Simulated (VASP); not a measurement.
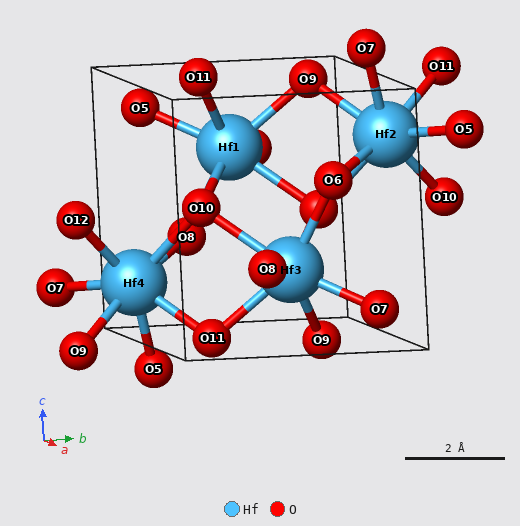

*The input geometry (ball-and-stick view of the cell of the calculation, seen slightly off an axis; bonded neighbours outside the cell are drawn too; atoms are numbered from 1 in the order of the input).*

Near neighbours in the crystal (not all of them lie inside the picture): Hf has 7 O at 2.03 to 2.25 Å; O has 3 Hf at 2.03 to 2.12 Å; O has 4 Hf at 2.14 to 2.25 Å.

**Dielectric calculation of HfO₂ (part 1 of 2)**

System: HfO₂ (P2₁/c, 12 atoms in the cell).
Method: Kohn-Sham DFT of a periodic cell, PBEsol, VASP PAW PBE potentials, recommended, no spin polarisation (VASP 6.6.1).

The structure derives from an entry of the Crystallography Open Database. It belongs to a series of runs on one base structure; here: grid = ENCUT=250 k=2x2x2 EDIFF=1e-08 PREC=Accurate LREAL=False SIGMA=0.01.

### INCAR
```
SYSTEM = HfO2
PREC = Accurate ; ENCUT = 250
EDIFF = 1E-8 ; ISMEAR = 0
SIGMA = 0.01 ; LREAL = .FALSE.
LASPH = .TRUE. ; NELM = 100
ALGO = Normal ; ISIF = 2
LWAVE = .FALSE. ; LCHARG = .FALSE.
GGA = PS ; LEPSILON = .TRUE.
```

### KPOINTS
```
regular mesh
0
G
  2 2 2
  0 0 0
```

### POSCAR
```
HfO2
1.0
    5.1180000000      0.0000000000      0.0000000000
    0.0000000000      5.1857000000      0.0000000000
   -0.8586630598      0.0000000000      5.2138671406
Hf O
4 8
Direct
    0.2755000000      0.4603000000      0.7080000000
    0.7245000000      0.9603000000      0.7920000000
    0.7245000000      0.5397000000      0.2920000000
    0.2755000000      0.0397000000      0.2080000000
    0.0742000000      0.1684000000      0.8467000000
    0.9258000000      0.6684000000      0.6533000000
    0.9258000000      0.8316000000      0.1533000000
    0.0742000000      0.3316000000      0.3467000000
    0.4487000000      0.7419000000      0.9801000000
    0.5513000000      0.2419000000      0.5199000000
    0.5513000000      0.2581000000      0.0199000000
    0.4487000000      0.7581000000      0.4801000000
```

Run on 1 thread of Intel Xeon (Sapphire Rapids), 176 GiB of memory available, shared host.

Run as:
```bash
cat potpaw_PBE.64/Hf_pv/POTCAR potpaw_PBE.64/O/POTCAR > POTCAR
mpirun -np 1 vasp_std > vasp.out
```

### OSZICAR
```
N       E                     dE             d eps       ncg     rms          rms(c)
DAV:   1     0.408874631025E+03    0.40887E+03   -0.33496E+04   832   0.972E+02
DAV:   2    -0.119595907979E+03   -0.52847E+03   -0.51391E+03  1056   0.320E+02
DAV:   3    -0.143391060926E+03   -0.23795E+02   -0.23732E+02   976   0.687E+01
DAV:   4    -0.143685470253E+03   -0.29441E+00   -0.29378E+00  1016   0.812E+00
DAV:   5    -0.143691854702E+03   -0.63844E-02   -0.63801E-02   968   0.104E+00    0.117E+02
DAV:   6    -0.131295432044E+03    0.12396E+02   -0.47312E+01   948   0.272E+01    0.891E+01
DAV:   7    -0.130264549371E+03    0.10309E+01   -0.56585E+00  1016   0.113E+01    0.222E+01
DAV:   8    -0.130255780509E+03    0.87689E-02   -0.22953E-01  1072   0.229E+00    0.347E+00
DAV:   9    -0.130232058054E+03    0.23722E-01   -0.65156E-02   952   0.127E+00    0.463E-01
DAV:  10    -0.130231883345E+03    0.17471E-03   -0.84068E-03   988   0.437E-01    0.384E-01
[... 114 further cycles ...]
RMM:   6    -0.148621267924E+01   -0.84688E-02   -0.31617E-04  1349   0.845E-02    0.639E-02
RMM:   7    -0.148720294327E+01   -0.99026E-03   -0.31558E-05  1349   0.242E-02    0.322E-02
RMM:   8    -0.148753382161E+01   -0.33088E-03    0.18958E-06  1380   0.102E-02    0.378E-03
RMM:   9    -0.148748774496E+01    0.46077E-04    0.33707E-06  1361   0.318E-03    0.362E-03
RMM:  10    -0.148751276941E+01   -0.25024E-04    0.20138E-05  1406   0.201E-03    0.499E-04
RMM:  11    -0.148750988100E+01    0.28884E-05    0.20010E-05  1411   0.144E-03    0.276E-04
RMM:  12    -0.148750990867E+01   -0.27668E-07    0.21204E-05  1394   0.132E-03    0.110E-04
RMM:  13    -0.148751073666E+01   -0.82799E-06    0.22937E-05  1242   0.128E-03    0.375E-05
RMM:  14    -0.148751026289E+01    0.47377E-06    0.26712E-05  1102   0.126E-03    0.107E-05
RMM:  15    -0.148751019000E+01    0.72890E-07    0.26963E-05  1121   0.126E-03    0.341E-06
```

### Parts of OUTCAR
```
SYSTEM = HfO2
   PREC = Accurate
   ENCUT = 250
   EDIFF = 1E-8
   ISMEAR = 0
   LREAL = .FALSE.
   LASPH = .TRUE.
   NELM = 100
   ISIF = 2
   GGA = PS
   LEPSILON = .TRUE.

 Found      8 irreducible k-points:

 Following reciprocal coordinates:
            Coordinates               Weight
  0.000000  0.000000  0.000000      1.000000
  0.500000  0.000000  0.000000      1.000000
  0.000000  0.500000  0.000000      1.000000
  0.500000  0.500000  0.000000      1.000000
  0.000000  0.000000  0.500000      1.000000
  0.500000  0.000000  0.500000      1.000000
   k-points           NKPTS =      8   k-points in BZ     NKDIM =      8   number of bands    NBANDS=     52
   number of dos      NEDOS =    301   number of ions     NIONS =     12
   total plane-waves  NPLWV =  21952
   dimension x,y,z NGX =    28 NGY =   28 NGZ =   28
   dimension x,y,z NGXF=    56 NGYF=   56 NGZF=   56
   ions per type =               4   8
   NGX,Y,Z   is equivalent  to a cutoff of   9.10,  8.98,  8.81 a.u.
   NGXF,Y,Z  is equivalent  to a cutoff of  18.19, 17.95, 17.62 a.u.
 SYSTEM =  HfO2
   PREC   = accura    normal or accurate (medium, high low for compatibility)
   ISTART =      0    job   : 0-new  1-cont  2-samecut
   ICHARG =      2    charge: 1-file 2-atom 10-const
   ISPIN  =      1    spin polarized calculation?
   LNONCOLLINEAR =      F non collinear calculations
   LSORBIT =      F    spin-orbit coupling
   LASPH  =      T    aspherical Exc in radial PAW
   ENCUT  =  250.0 eV  18.37 Ry    4.29 a.u.   6.60  6.69  6.81*2*pi/ulx,y,z
   NELM   =    100;   NELMIN=  2; NELMDL= -5     # of ELM steps
   EDIFF  = 0.1E-07   stopping-criterion for ELM
   LREAL  =      F    real-space projection
   EDIFFG = 0.1E-06   stopping-criterion for IOM
   NSW    =      0    number of steps for IOM
   IBRION =     -1    ionic relax: 0-MD 1-quasi-New 2-CG
   NFREE  =      0    steps in history (QN), initial steepest desc. (CG)
   ISIF   =      2    stress and relaxation
   ISYM   =      2    0-nonsym 1-usesym 2-fastsym
   POTIM  = 0.5000    time-step for ionic-motion
   TEBEG  =    0.0;   TEEND  =   0.0 temperature during run
   PSTRESS=    0.0 pullay stress
   NELECT =      88.0000    total number of electrons
   NUPDOWN=      -1.0000    fix difference up-down
   EMIN   =  10.00;   EMAX   =-10.00  energy-range for DOS
   EFERMI =   0.00;   METHOD = LEGACY
   ISMEAR =     0;   SIGMA  =   0.01  broadening in eV -4-tet -1-fermi 0-gaus
   EFERMI_NEDOS =   21; number of points for ismear=-14 and -15
   IALGO  =     38    algorithm
   IMIX   =      4    mixing-type and parameters
     AMIX     =   0.40;   BMIX     =  1.00
     AMIX_MAG =   1.60;   BMIX_MAG =  1.00
  volume/ion in A,a.u.               =      11.53        77.82
  Fermi-wavevector in a.u.,A,eV,Ry     =   1.407818  2.660390 26.966087  1.981952
  Thomas-Fermi vector in A             =   2.530039
   LORBIT       =      0    0 simple, 1 ext, 2 COOP (PROOUT), +10 PAW based schemes
   GGA     = PS    functional components
   LHFCALC =     F    Hartree Fock is set to
   AEXX    =    0.0000 exact exchange contribution
   IVDW    =     0    specifies the selected vdW correction
   LEPSILON=     T    determine dielectric tensor
   LRPA    =     F    only Hartree local field effects (RPA)
 non-spin polarized calculation
 Gauss-broadening in eV      SIGMA  =   0.01
  energy-cutoff  :      250.00
  volume of cell :      138.38
 maximum number of plane-waves:      1256
 NGX is ok and might be reduce to    28
   NGX = 13   NGY = 13   NGZ = 13

--------------------------------------- Ionic step        1  -------------------------------------------

 number of electron      88.0000099 magnetization

 E-fermi :   2.9218     XC(G=0): -11.6883     alpha+bet :-12.0425

 val. band max:        2.8479104360   @ k =   0.0000   0.0000   0.0000
 cond. band min:       6.9768391845   @ k =   0.5000   0.0000   0.0000
 fundamental gap:      4.1289287485
 Fermi energy:         2.9218336484

 k-point     1 :       0.0000    0.0000    0.0000
  band No.  band energies     occupation
      1     -26.5335      2.00000
      2     -26.5030      2.00000
      3     -26.4777      2.00000
      4     -26.2792      2.00000
      5     -26.2112      2.00000
      6     -26.1711      2.00000
      7     -26.1502      2.00000
      8     -26.1103      2.00000
      9     -26.0790      2.00000
     10     -26.0745      2.00000
     11     -26.0201      2.00000
     12     -25.9673      2.00000
     13     -15.4918      2.00000
     14     -14.1812      2.00000
     15     -14.0019      2.00000
     16     -13.9832      2.00000
     17     -13.4822      2.00000
     18     -13.4506      2.00000
     19     -13.3556      2.00000
     20     -13.2546      2.00000
     21      -2.6544      2.00000
     22      -2.5871      2.00000
     23      -2.0605      2.00000
     24      -1.8399      2.00000
     25      -1.7330      2.00000
     26      -1.3871      2.00000
     27      -0.5747      2.00000
     28      -0.3560      2.00000
     29      -0.1303      2.00000
     30       0.0789      2.00000
     31       0.0911      2.00000
     32       0.2547      2.00000
     33       0.8226      2.00000
     34       0.9309      2.00000
     35       1.0065      2.00000
     36       1.0245      2.00000
     37       1.2280      2.00000
     38       1.7054      2.00000
     39       1.7654      2.00000
     40       1.8376      2.00000
     41       2.2492      2.00000
     42       2.3307      2.00000
     43       2.8401      2.00000
     44       2.8479      2.00000
     45       7.3901      0.00000
     46       7.9774      0.00000
     47       8.1888      0.00000
     48       8.3993      0.00000
     49       8.5715      0.00000
     50       8.8367      0.00000
     51       8.8696      0.00000
     52       9.2344      0.00000

 k-point     2 :       0.5000    0.0000    0.0000
  band No.  band energies     occupation
      1     -26.4839      2.00000
      2     -26.3704      2.00000
      3     -26.3312      2.00000
      4     -26.3222      2.00000
      5     -26.3047      2.00000
      6     -26.2169      2.00000
      7     -26.1778      2.00000
      8     -26.1508      2.00000
      9     -26.0820      2.00000
     10     -26.0810      2.00000
     11     -26.0536      2.00000
     12     -26.0474      2.00000
     13     -14.9083      2.00000
     14     -14.0743      2.00000
     15     -14.0434      2.00000
     16     -14.0330      2.00000
     17     -13.9390      2.00000
     18     -13.4680      2.00000
     19     -13.4439      2.00000
     20     -13.3435      2.00000
     21      -2.7825      2.00000
     22      -2.1867      2.00000
     23      -1.6509      2.00000
     24      -1.5833      2.00000
     25      -1.5054      2.00000
     26      -1.4706      2.00000
     27      -0.8308      2.00000
     28      -0.6095      2.00000
     29      -0.5782      2.00000
     30      -0.1666      2.00000
     31      -0.0206      2.00000
     32       0.2925      2.00000
     33       0.6421      2.00000
     34       0.9308      2.00000
     35       1.1612      2.00000
     36       1.2011      2.00000
     37       1.4037      2.00000
     38       1.5179      2.00000
     39       1.6459      2.00000
     40       1.9803      2.00000
     41       2.1335      2.00000
     42       2.1846      2.00000
     43       2.3407      2.00000
     44       2.7310      2.00000
     45       6.9768      0.00000
     46       8.0354      0.00000
     47       8.1081      0.00000
     48       8.1714      0.00000
     49       8.7324      0.00000
     50       8.7371      0.00000
     51       8.8333      0.00000
     52       9.4241      0.00000

 k-point     3 :       0.0000    0.5000    0.0000
  band No.  band energies     occupation
      1     -26.4247      2.00000
      2     -26.4247      2.00000
      3     -26.3354      2.00000
      4     -26.3354      2.00000
      5     -26.2715      2.00000
      6     -26.2715      2.00000
      7     -26.1475      2.00000
      8     -26.1475      2.00000
      9     -26.1259      2.00000
     10     -26.1259      2.00000
     11     -26.0024      2.00000
     12     -26.0024      2.00000
     13     -14.6145      2.00000
     14     -14.6145      2.00000
     15     -13.9273      2.00000
     16     -13.9273      2.00000
     17     -13.6266      2.00000
     18     -13.6266      2.00000
     19     -13.4632      2.00000
     20     -13.4632      2.00000
     21      -2.2562      2.00000
     22      -2.2562      2.00000
     23      -1.5953      2.00000
     24      -1.5953      2.00000
     25      -1.1133      2.00000
     26      -1.1133      2.00000
     27      -0.9053      2.00000
     28      -0.9053      2.00000
     29      -0.6730      2.00000
     30      -0.6730      2.00000
     31       0.2051      2.00000
     32       0.2051      2.00000
     33       0.7596      2.00000
     34       0.7596      2.00000
     35       1.1368      2.00000
     36       1.1368      2.00000
     37       1.5783      2.00000
     38       1.5783      2.00000
     39       1.7741      2.00000
     40       1.7741      2.00000
     41       2.1058      2.00000
     42       2.1058      2.00000
     43       2.4685      2.00000
     44       2.4685      2.00000
     45       7.9824      0.00000
     46       7.9824      0.00000
     47       8.4733      0.00000
     48       8.4733      0.00000
     49       8.8543      0.00000
     50       8.8543      0.00000
     51       9.1063      0.00000
     52       9.1063      0.00000

 k-point     4 :       0.5000    0.5000    0.0000
  band No.  band energies     occupation
      1     -26.4383      2.00000
      2     -26.4383      2.00000
      3     -26.3660      2.00000
      4     -26.3660      2.00000
      5     -26.2592      2.00000
      6     -26.2592      2.00000
      7     -26.1493      2.00000
      8     -26.1493      2.00000
      9     -26.0714      2.00000
     10     -26.0714      2.00000
     11     -26.0260      2.00000
     12     -26.0260      2.00000
     13     -14.5119      2.00000
     14     -14.5119      2.00000
     15     -13.9121      2.00000
     16     -13.9121      2.00000
     17     -13.7724      2.00000
     18     -13.7724      2.00000
     19     -13.4392      2.00000
     20     -13.4392      2.00000
     21      -1.7321      2.00000
     22      -1.7321      2.00000
     23      -1.4729      2.00000
     24      -1.4729      2.00000
     25      -1.3296      2.00000
     26      -1.3296      2.00000
     27      -1.0209      2.00000
     28      -1.0209      2.00000
     29      -0.1624      2.00000
     30      -0.1624      2.00000
     31       0.0387      2.00000
     32       0.0387      2.00000
     33       0.7676      2.00000
     34       0.7676      2.00000
     35       1.0060      2.00000
     36       1.0060      2.00000
     37       1.3375      2.00000
     38       1.3375      2.00000
     39       1.4922      2.00000
     40       1.4922      2.00000
     41       1.9205      2.00000
     42       1.9205      2.00000
     43       2.2844      2.00000
     44       2.2844      2.00000
     45       7.7312      0.00000
     46       7.7312      0.00000
     47       8.1559      0.00000
     48       8.1559      0.00000
     49       8.9696      0.00000
     50       8.9696      0.00000
     51       9.1424      0.00000
     52       9.1436      0.00000
```
